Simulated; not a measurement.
# CH₆ClNOSi: single points with varied inputs

Aim: run CH₆ClNOSi under a spread of inputs, and see what each costs and gives.

Computed with an electronic-structure code, Gaussian basis. Level: the settings change from run to run.

## Step 1: The geometry

An earlier PBE0-D4 in a triple-zeta def2 set relaxation fixed the geometry.

SMILES `C[Si](N)(O)Cl`, 11 atoms, charge 0, spin multiplicity 1.

Atoms are counted from 1 here; the program's logs count them from 0.

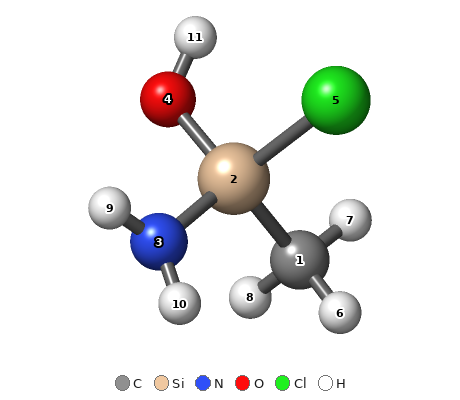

The structure; carbon grey, silicon light orange, nitrogen blue, oxygen red, chlorine green, hydrogen white; atoms are numbered from 1 in the order of the file.

## Step 2: wB97M-V/cc-pVTZ-DK

This run has charge +1, multiplicity 2, a grid of angular degree 47, a point charge of 1.00 e beside it.

in.yaml

```yaml
crystal:
  periodic: [false, false, false]
  atoms:
    - {symbol: C, position_ang: [-1.471491, 0.122050, -0.204919]}
    - {symbol: Si, position_ang: [0.328954, 0.150648, 0.211206]}
    - {symbol: N, position_ang: [1.190565, -0.834040, -0.865056]}
    - {symbol: O, position_ang: [0.692854, -0.389178, 1.713540]}
    - {symbol: Cl, position_ang: [0.912887, 2.154925, 0.187704]}
    - {symbol: H, position_ang: [-1.641289, 0.456731, -1.231241]}
    - {symbol: H, position_ang: [-2.030053, 0.785507, 0.458112]}
    - {symbol: H, position_ang: [-1.865524, -0.891294, -0.099711]}
    - {symbol: H, position_ang: [2.156026, -1.059042, -0.687918]}
    - {symbol: H, position_ang: [0.980640, -0.834022, -1.849131]}
    - {symbol: H, position_ang: [0.811829, 0.280816, 2.387915]}
basis:
  gaussian: {orbitals: cc-pVTZ-DK, final_grid: {core_spheres: 20, valence_spheres: 16, degree: 47}, point_charges: [{charge: 1.00, position_ang: [4.802, 0.757, -0.316]}]}
total_charge: 1
magnetization: {spin_polarized: true, initial_magnetization: 1}
hamiltonian: {xc: {name: wB97M-V}}
output: {forces: true}
```

Launch:

```console
> dft run in.yaml --threads 4 --pin off --events-out ev --progress --plain --max-ram 10444MiB
```

The program printed:

```text
Functional definition: wB97M-V
  name "wB97M-V"
  cite "Mardirossian & Head-Gordon, J. Chem. Phys. 144, 214110 (2016) doi:10.1063/1.4952647"
  cite "Becke, J. Chem. Phys. 107, 8554 (1997) doi:10.1063/1.475007"
  cite "Vydrov & Van Voorhis, J. Chem. Phys. 133, 244103 (2010) doi:10.1063/1.3521275"
  # Of w^i u^j: cxij and so on, Table III.
  parameter omega = 0.3/bohr
  parameter cx = 0.15
  parameter cx01 = 1.007
  parameter cx10 = 0.259
  parameter css00 = 0.443
  parameter css04 = -1.437
  parameter css10 = -4.535
  parameter css20 = -3.390
  parameter css43 = 4.278
  parameter cos00 = 1.000
  parameter cos10 = 1.358
  parameter cos20 = 2.924
  parameter cos21 = -8.812
  parameter cos60 = -1.390
  parameter cos61 = 9.142
  parameter b = 6.0
  parameter c = 0.01
  gx(w, u) = 1 - cx + cx01*u + cx10*w
  gss(w, u) = css00 + css04*u^4 + css10*w + css20*w^2 + css43*w^4*u^3
  gos(w, u) = cos00 + cos10*w + (cos20 + cos21*u)*w^2 + (cos60 + cos61*u)*w^6
  exchange = spin_sum(e_x_unif_sr(omega)*gx(b97_w, b97_u_x)) + cx*exact_x_sr(omega) + exact_x_lr(omega)
  correlation = spin_sum(e_c_pw_mod_same_spin*gss(b97_w, b97_u_same))
      + integral(e_c_pw_mod_opposite_spin*gos(b97_w_opposite, b97_u_opposite)) + vv10(b, c)
1442 factors; their error is unknown
310 factors; integrals over basis functions are off by at most 2.1e-5 eV
mean field evaluation 1: about -25104.6773 eV, gradient 6.5e1 eV
mean field evaluation 2: about -25093.1507 eV, gradient 8.1e1 eV
mean field evaluation 4: about -25119.3858 eV, gradient 3.9e0 eV
mean field evaluation 8: about -25119.6162 eV, gradient 8.2e-1 eV
mean field evaluation 16: about -25119.7459 eV, gradient 9.0e0 eV
mean field evaluation 32: about -25119.4152 eV, gradient 1.1e1 eV
mean field -25120.25385446 eV, -923.1523020316 hartree, gradient 1.9e-5 eV, S^2 0.758822; 6 other end points of the search recorded, 0 dependent functions left out
the calculation of the forces begins
reference -25120.25390009 eV, -923.1523037086 hartree; 29, 28 occupied and 213, 214 virtual orbitals, 1442 factors
Total energy: -25120.25390009 eV, -923.1523037086 hartree
Relativity: scalar
Atom 0 at    -1.471491     0.122050    -0.204919 Å, force    -0.258552    -0.468460    -0.519864 eV/Å
Atom 1 at     0.328954     0.150648     0.211206 Å, force    -2.835748     1.821621     3.478214 eV/Å
Atom 2 at     1.190565    -0.834040    -0.865056 Å, force     1.658123     0.426437    -1.318655 eV/Å
Atom 3 at     0.692854    -0.389178     1.713540 Å, force     0.266647    -0.142729    -1.145912 eV/Å
Atom 4 at     0.912887     2.154925     0.187704 Å, force     0.435978    -0.607264    -0.673442 eV/Å
Atom 5 at    -1.641289     0.456731    -1.231241 Å, force     0.083345    -0.011041    -0.012583 eV/Å
Atom 6 at    -2.030053     0.785507     0.458112 Å, force     0.297017     0.009175     0.159060 eV/Å
Atom 7 at    -1.865524    -0.891294    -0.099711 Å, force     0.002724     0.067141     0.024128 eV/Å
Atom 8 at     2.156026    -1.059042    -0.687918 Å, force     0.107893    -0.996750     0.173740 eV/Å
Atom 9 at     0.980640    -0.834022    -1.849131 Å, force    -0.348287    -0.425533    -0.692134 eV/Å
Atom 10 at     0.811829     0.280816     2.387915 Å, force     0.016138     0.036172     0.449490 eV/Å
Dipole moment:    -0.124162    -0.625804    -0.621105 e Å
```

Wall time 56 s (4 threads of Arm Neoverse V1, shared host); peak memory 1.6 GiB.

Largest force 4.843 eV/Å, ⟨S²⟩ 0.759.

## Step 3: PBE-QIDH/ANO-RCC-VTZP

Options: atoms shaken by 0.08 Å.

in.yaml

```yaml
crystal:
  periodic: [false, false, false]
  atoms:
    - {symbol: C, position_ang: [-1.418107, 0.091447, -0.267777]}
    - {symbol: Si, position_ang: [0.324143, 0.245512, 0.175799]}
    - {symbol: N, position_ang: [1.259605, -0.785358, -0.842817]}
    - {symbol: O, position_ang: [0.627097, -0.374408, 1.623003]}
    - {symbol: Cl, position_ang: [0.820024, 2.096756, 0.277934]}
    - {symbol: H, position_ang: [-1.626442, 0.451704, -1.271836]}
    - {symbol: H, position_ang: [-2.071502, 0.764176, 0.439451]}
    - {symbol: H, position_ang: [-1.833048, -0.922479, -0.192652]}
    - {symbol: H, position_ang: [2.106211, -1.001027, -0.746080]}
    - {symbol: H, position_ang: [0.909613, -0.834266, -1.829420]}
    - {symbol: H, position_ang: [0.822026, 0.209940, 2.353442]}
basis:
  gaussian: {orbitals: ANO-RCC-VTZP}
hamiltonian: {xc: {name: PBE-QIDH}}
```

Same command.

The program printed:

```text
Functional definition: PBE-QIDH
  name "PBE-QIDH"
  cite "Brémond, Sancho-García, Pérez-Jiménez & Adamo, J. Chem. Phys. 141, 031101 (2014) doi:10.1063/1.4890314"
  cite "Perdew, Burke & Ernzerhof, Phys. Rev. Lett. 77, 3865 (1996) doi:10.1103/PhysRevLett.77.3865"
  parameter a = 3^(-1/3)
  parameter c = 1/3
  exchange = (1 - a)*pbe_x + a*exact_x
  correlation = (1 - c)*pbe_c + c*(mp2_os + mp2_ss)
1418 factors; integrals over basis functions are off by at most 1.2e-3 eV
mean field evaluation 1: about -25101.0624 eV, gradient 6.5e1 eV
mean field evaluation 2: about -25101.5227 eV, gradient 6.5e1 eV
mean field evaluation 4: about -25109.0541 eV, gradient 4.9e0 eV
mean field evaluation 8: about -25109.1309 eV, gradient 2.9e-1 eV
mean field evaluation 16: about -25109.1311 eV, gradient 1.1e-4 eV
mean field -25109.13108948 eV, -922.7435479579 hartree, gradient 8.6e-7 eV, S^2 0.000000; 0 other end points of the search recorded, 0 dependent functions left out
13 core orbitals not correlated: weight in the atoms' cores, before any rotation towards them, 1.000 or more for the frozen orbitals, at most 0.000 for the correlated occupied ones
reference -25109.13110907 eV, -922.7435486780 hartree; 16, 16 occupied and 213, 213 virtual orbitals, 1418 factors
second order -28.90041761 eV of doubles, -0.00000000 eV of singles
Total energy: -25118.76458161 eV, -923.0975722639 hartree
Relativity: scalar
```

Run time: 14 s. Hardware: 4 threads of Arm Neoverse V1, shared host; peak memory 0.78 GiB.

## Step 4: B2PLYP/def2-mTZVPP

in.yaml

```yaml
crystal:
  periodic: [false, false, false]
  atoms:
    - {symbol: C, position_ang: [-1.471491, 0.122050, -0.204919]}
    - {symbol: Si, position_ang: [0.328954, 0.150648, 0.211206]}
    - {symbol: N, position_ang: [1.190565, -0.834040, -0.865056]}
    - {symbol: O, position_ang: [0.692854, -0.389178, 1.713540]}
    - {symbol: Cl, position_ang: [0.912887, 2.154925, 0.187704]}
    - {symbol: H, position_ang: [-1.641289, 0.456731, -1.231241]}
    - {symbol: H, position_ang: [-2.030053, 0.785507, 0.458112]}
    - {symbol: H, position_ang: [-1.865524, -0.891294, -0.099711]}
    - {symbol: H, position_ang: [2.156026, -1.059042, -0.687918]}
    - {symbol: H, position_ang: [0.980640, -0.834022, -1.849131]}
    - {symbol: H, position_ang: [0.811829, 0.280816, 2.387915]}
basis:
  gaussian: {orbitals: def2-mTZVPP}
hamiltonian: {xc: {name: B2PLYP}}
```

Launched as before.

The program printed:

```text
Functional definition: B2PLYP
  name "B2PLYP"
  cite "Grimme, J. Chem. Phys. 124, 034108 (2006) doi:10.1063/1.2148954"
  cite "Becke, Phys. Rev. A 38, 3098 (1988) doi:10.1103/PhysRevA.38.3098"
  cite "Lee, Yang & Parr, Phys. Rev. B 37, 785 (1988) doi:10.1103/PhysRevB.37.785"
  parameter a = 0.53
  parameter c = 0.27
  exchange = (1 - a)*b88_x + a*exact_x
  correlation = (1 - c)*lyp_c + c*(mp2_os + mp2_ss)
1387 factors; integrals over basis functions are off by at most 1.3e-3 eV
mean field evaluation 1: about -25052.2674 eV, gradient 6.7e1 eV
mean field evaluation 2: about -25052.2661 eV, gradient 6.7e1 eV
mean field evaluation 4: about -25060.0424 eV, gradient 6.7e0 eV
mean field evaluation 8: about -25060.1262 eV, gradient 4.8e-1 eV
mean field evaluation 16: about -25060.1267 eV, gradient 8.6e-5 eV
mean field -25060.12667705 eV, -920.9426690176 hartree, gradient 1.5e-6 eV, S^2 0.000000; 0 other end points of the search recorded, 0 dependent functions left out
13 core orbitals not correlated: weight in the atoms' cores, before any rotation towards them, 1.000 or more for the frozen orbitals, at most 0.000 for the correlated occupied ones
reference -25060.12684006 eV, -920.9426750080 hartree; 16, 16 occupied and 122, 122 virtual orbitals, 1387 factors
second order -26.84808047 eV of doubles, -0.00000000 eV of singles
Total energy: -25067.37582178 eV, -921.2090701730 hartree
```

Wall time 2.9 s (4 threads of Arm Neoverse V1, shared host); peak memory 0.35 GiB.

## Step 5: RPA/cc-pVTZ-DK

Options: atoms shaken by 0.03 Å, finite nuclei, relativity set to none, high accuracy, the search for lower states set to off.

in.yaml

```yaml
crystal:
  periodic: [false, false, false]
  atoms:
    - {symbol: C, position_ang: [-1.464823, 0.147050, -0.155183]}
    - {symbol: Si, position_ang: [0.359586, 0.161574, 0.232250]}
    - {symbol: N, position_ang: [1.201720, -0.832260, -0.878576]}
    - {symbol: O, position_ang: [0.667894, -0.389572, 1.694815]}
    - {symbol: Cl, position_ang: [0.900737, 2.194329, 0.208235]}
    - {symbol: H, position_ang: [-1.641967, 0.427462, -1.295867]}
    - {symbol: H, position_ang: [-1.972293, 0.772849, 0.438965]}
    - {symbol: H, position_ang: [-1.862616, -0.852895, -0.121518]}
    - {symbol: H, position_ang: [2.170560, -1.104923, -0.705019]}
    - {symbol: H, position_ang: [0.975794, -0.791611, -1.857026]}
    - {symbol: H, position_ang: [0.782454, 0.277150, 2.411330]}
basis:
  gaussian: {orbitals: cc-pVTZ-DK, nuclear_model: gaussian}
hamiltonian: {xc: {name: HF}, pseudopotentials: {relativity: none}}
correlation: {method: rpa}
accuracy: high
scf: {lower_state_search: off}
```

The command is unchanged.

The program printed:

```text
Functional definition: HF
  name "HF"
  cite "Fock, Z. Phys. 61, 126 (1930) doi:10.1007/BF01340294"
  parent pbe
  exchange = exact_x
  correlation = 0
these checks for a lower state are left out or cut short: stability, starts, cluster_reference, orbital_swaps, neighbouring_geometries, increment
4285 factors; integrals over basis functions are off by at most 9.8e-9 eV
mean field evaluation 1: about -24997.2892 eV, gradient 4.9e1 eV
mean field evaluation 2: about -24997.5483 eV, gradient 4.9e1 eV
mean field evaluation 4: about -25002.2284 eV, gradient 3.9e0 eV
mean field evaluation 8: about -25002.2870 eV, gradient 2.4e-1 eV
mean field evaluation 16: about -25002.2873 eV, gradient 1.2e-8 eV
mean field -25002.28729823 eV, -918.8171110508 hartree, gradient 5.2e-8 eV, S^2 0.000000; 0 other end points of the search recorded, 0 dependent functions left out
13 core orbitals not correlated: weight in the atoms' cores, before any rotation towards them, 1.000 or more for the frozen orbitals, at most 0.000 for the correlated occupied ones
reference -25002.28729823 eV, -918.8171110508 hartree; 16, 16 occupied and 213, 213 virtual orbitals, 4285 factors
WARN: the results are in doubt because the basis set is contracted for relativity, which is off
Total energy: -25032.67442012 eV, -919.9338171833 hartree
In doubt: the basis set is contracted for relativity, which is off
Checks for a lower state left out: stability, starts, cluster_reference, orbital_swaps, neighbouring_geometries, increment
```

Wall time 22 s (4 threads of Arm Neoverse V1, shared host); peak memory 1.9 GiB.

## Step 6: RPBE/cc-pVTZ

Options: atoms shaken by 0.08 Å, the search for lower states set to light.

in.yaml

```yaml
crystal:
  periodic: [false, false, false]
  atoms:
    - {symbol: C, position_ang: [-1.604664, 0.219071, -0.255782]}
    - {symbol: Si, position_ang: [0.354626, -0.028165, 0.145109]}
    - {symbol: N, position_ang: [1.218577, -0.885285, -0.975769]}
    - {symbol: O, position_ang: [0.771540, -0.548451, 1.658986]}
    - {symbol: Cl, position_ang: [0.942564, 2.094725, 0.181826]}
    - {symbol: H, position_ang: [-1.663917, 0.356561, -1.210451]}
    - {symbol: H, position_ang: [-1.994700, 0.740052, 0.344242]}
    - {symbol: H, position_ang: [-1.808570, -0.888003, -0.131874]}
    - {symbol: H, position_ang: [2.217981, -1.064580, -0.833759]}
    - {symbol: H, position_ang: [0.980548, -0.699125, -1.713241]}
    - {symbol: H, position_ang: [0.959755, 0.248791, 2.531093]}
basis:
  gaussian: {orbitals: cc-pVTZ}
hamiltonian: {xc: {name: RPBE}}
scf: {lower_state_search: light}
output: {forces: true}
```

Launched as before.

The program printed:

```text
Functional definition: RPBE
  name "RPBE"
  cite "Hammer, Hansen & Nørskov, Phys. Rev. B 59, 7413 (1999) doi:10.1103/PhysRevB.59.7413"
  cite "Perdew, Burke & Ernzerhof, Phys. Rev. Lett. 77, 3865 (1996) doi:10.1103/PhysRevLett.77.3865"
  parameter kappa = 0.804
  parameter beta = 0.06672455060314922
  exchange = rpbe_x(kappa = kappa, mu = beta*pi^2/3)
  correlation = pbe_c(beta = beta)
1414 factors; their error is unknown
mean field evaluation 1: about -25049.3184 eV, gradient 1.1e2 eV
mean field evaluation 2: about -24995.7802 eV, gradient 1.8e2 eV
mean field evaluation 4: about -25071.3920 eV, gradient 2.1e1 eV
mean field evaluation 8: about -25072.3013 eV, gradient 1.3e-1 eV
mean field evaluation 16: about -25072.2512 eV, gradient 4.4e-3 eV
mean field -25072.25117243 eV, -921.3882360045 hartree, gradient 2.3e-5 eV, S^2 0.000000; 0 other end points of the search recorded, 0 dependent functions left out
the calculation of the forces begins
reference -25072.25121353 eV, -921.3882375150 hartree; 29, 29 occupied and 213, 213 virtual orbitals, 1414 factors
Total energy: -25072.25121353 eV, -921.3882375150 hartree
Atom 0 at    -1.604664     0.219071    -0.255782 Å, force     8.503888   -11.208388    -2.639989 eV/Å
Atom 1 at     0.354626    -0.028165     0.145109 Å, force    -1.935311     3.520689     1.809775 eV/Å
Atom 2 at     1.218577    -0.885285    -0.975769 Å, force     6.573308    -5.410008    17.367130 eV/Å
Atom 3 at     0.771540    -0.548451     1.658986 Å, force     0.912283     2.646738     4.383732 eV/Å
Atom 4 at     0.942564     2.094725     0.181826 Å, force     0.102698    -0.313767    -0.038179 eV/Å
Atom 5 at    -1.663917     0.356561    -1.210451 Å, force    -0.728728     1.552791    -5.876861 eV/Å
Atom 6 at    -1.994700     0.740052     0.344242 Å, force    -5.765506     7.630297     8.426415 eV/Å
Atom 7 at    -1.808570    -0.888003    -0.131874 Å, force    -0.739589     0.807864     0.181998 eV/Å
Atom 8 at     2.217981    -1.064580    -0.833759 Å, force    -0.583035     0.070541    -0.195882 eV/Å
Atom 9 at     0.980548    -0.699125    -1.713241 Å, force    -5.330836     4.096988   -19.084474 eV/Å
Atom 10 at     0.959755     0.248791     2.531093 Å, force    -1.009174    -3.393745    -4.333666 eV/Å
Dipole moment:     0.009715    -0.326380    -0.089624 e Å
```

It took 2.6 s on 4 threads of Arm Neoverse V1, shared host; peak memory 0.32 GiB.

Largest force 20.234 eV/Å, dipole 1.63 D.

## Step 7: PBE0-DH/cc-pVTZ-DK

This run has multiplicity 3, atoms shaken by 0.08 Å.

in.yaml

```yaml
crystal:
  periodic: [false, false, false]
  atoms:
    - {symbol: C, position_ang: [-1.533937, 0.089451, -0.108803]}
    - {symbol: Si, position_ang: [0.352263, 0.100910, 0.101377]}
    - {symbol: N, position_ang: [1.223081, -0.878780, -0.855905]}
    - {symbol: O, position_ang: [0.724823, -0.458821, 1.754921]}
    - {symbol: Cl, position_ang: [0.911959, 2.031450, 0.201761]}
    - {symbol: H, position_ang: [-1.734909, 0.415955, -1.194365]}
    - {symbol: H, position_ang: [-2.164060, 0.809840, 0.549764]}
    - {symbol: H, position_ang: [-1.802821, -0.885947, -0.076361]}
    - {symbol: H, position_ang: [2.154810, -1.084507, -0.755725]}
    - {symbol: H, position_ang: [1.112095, -0.810685, -1.942970]}
    - {symbol: H, position_ang: [0.852349, 0.336641, 2.423958]}
basis:
  gaussian: {orbitals: cc-pVTZ-DK}
magnetization: {spin_polarized: true, initial_magnetization: 2}
hamiltonian: {xc: {name: PBE0-DH}}
```

Launched as before.

The program printed:

```text
Functional definition: PBE0-DH
  name "PBE0-DH"
  cite "Brémond & Adamo, J. Chem. Phys. 135, 024106 (2011) doi:10.1063/1.3604569"
  cite "Perdew, Burke & Ernzerhof, Phys. Rev. Lett. 77, 3865 (1996) doi:10.1103/PhysRevLett.77.3865"
  parameter a = 1/2
  parameter c = 1/8
  exchange = (1 - a)*pbe_x + a*exact_x
  correlation = (1 - c)*pbe_c + c*(mp2_os + mp2_ss)
1394 factors; integrals over basis functions are off by at most 1.1e-3 eV
mean field evaluation 1: about -25096.5888 eV, gradient 5.5e1 eV
mean field evaluation 2: about -25096.7511 eV, gradient 5.5e1 eV
mean field evaluation 4: about -25107.7848 eV, gradient 2.0e1 eV
mean field evaluation 8: about -25110.2141 eV, gradient 4.3e0 eV
mean field evaluation 16: about -25111.3632 eV, gradient 2.5e0 eV
mean field evaluation 32: about -25101.5030 eV, gradient 4.5e1 eV
mean field evaluation 64: about -25108.3575 eV, gradient 5.6e0 eV
mean field evaluation 96: about -25111.3738 eV, gradient 2.9e-1 eV
mean field -25111.40989797 eV, -922.8272926254 hartree, gradient 2.7e-6 eV, S^2 2.005534; 4 other end points of the search recorded, 0 dependent functions left out
13 core orbitals not correlated: weight in the atoms' cores, before any rotation towards them, 1.000 or more for the frozen orbitals, at most 0.000 for the correlated occupied ones
reference -25111.40992005 eV, -922.8272934370 hartree; 17, 15 occupied and 212, 214 virtual orbitals, 1394 factors
second order -30.58425903 eV of doubles, -0.00000000 eV of singles
Total energy: -25115.23295243 eV, -922.9677872855 hartree
Relativity: scalar
```

It took 36 s on 4 threads of Arm Neoverse V1, shared host; peak memory 1.1 GiB.

⟨S²⟩ 2.006.

## Step 8: CCSD/def2-mTZVPP

Options: a grid of angular degree 47, correlated electrons set to all.

in.yaml

```yaml
crystal:
  periodic: [false, false, false]
  atoms:
    - {symbol: C, position_ang: [-1.471491, 0.122050, -0.204919]}
    - {symbol: Si, position_ang: [0.328954, 0.150648, 0.211206]}
    - {symbol: N, position_ang: [1.190565, -0.834040, -0.865056]}
    - {symbol: O, position_ang: [0.692854, -0.389178, 1.713540]}
    - {symbol: Cl, position_ang: [0.912887, 2.154925, 0.187704]}
    - {symbol: H, position_ang: [-1.641289, 0.456731, -1.231241]}
    - {symbol: H, position_ang: [-2.030053, 0.785507, 0.458112]}
    - {symbol: H, position_ang: [-1.865524, -0.891294, -0.099711]}
    - {symbol: H, position_ang: [2.156026, -1.059042, -0.687918]}
    - {symbol: H, position_ang: [0.980640, -0.834022, -1.849131]}
    - {symbol: H, position_ang: [0.811829, 0.280816, 2.387915]}
basis:
  gaussian: {orbitals: def2-mTZVPP, final_grid: {core_spheres: 20, valence_spheres: 16, degree: 47}}
hamiltonian: {xc: {name: HF}}
correlation: {method: ccsd, electrons: all}
```

Launched as before.

The program printed:

```text
Functional definition: HF
  name "HF"
  cite "Fock, Z. Phys. 61, 126 (1930) doi:10.1007/BF01340294"
  parent pbe
  exchange = exact_x
  correlation = 0
1387 factors; integrals over basis functions are off by at most 1.3e-3 eV
mean field evaluation 1: about -25012.7764 eV, gradient 4.6e1 eV
mean field evaluation 2: about -25012.7769 eV, gradient 4.6e1 eV
mean field evaluation 4: about -25016.7994 eV, gradient 3.8e0 eV
mean field evaluation 8: about -25016.8415 eV, gradient 1.9e-4 eV
mean field evaluation 16: about -25016.8411 eV, gradient 2.4e-1 eV
mean field -25016.84148321 eV, -919.3519674838 hartree, gradient 2.3e-6 eV, S^2 0.000000; 0 other end points of the search recorded, 0 dependent functions left out
reference -25016.84148321 eV, -919.3519674838 hartree; 29, 29 occupied and 122, 122 virtual orbitals, 1387 factors
second order -25.34686013 eV of doubles, -0.00000000 eV of singles
cycle   1  -25.86956520 eV  change   -5.2e-1 eV  update   9.5e-2
cycle   2  -26.38155816 eV  change   -5.1e-1 eV  update   2.6e-2
cycle   3  -26.48662587 eV  change   -1.1e-1 eV  update   1.3e-2
cycle   4  -26.47879028 eV  change    7.8e-3 eV  update   2.6e-3
cycle   5  -26.47849331 eV  change    3.0e-4 eV  update   1.0e-3
cycle   6  -26.47886898 eV  change   -3.8e-4 eV  update   3.0e-4
cycle   7  -26.47871040 eV  change    1.6e-4 eV  update   1.0e-4
cycle   8  -26.47869588 eV  change    1.5e-5 eV  update   3.1e-5
Total energy: -25043.32017910 eV, -920.3250416097 hartree
```

It took 28 s on 4 threads of Arm Neoverse V1, shared host; peak memory 2 GiB.

T1 0.008.

(Part 1 of 2 ends here.)
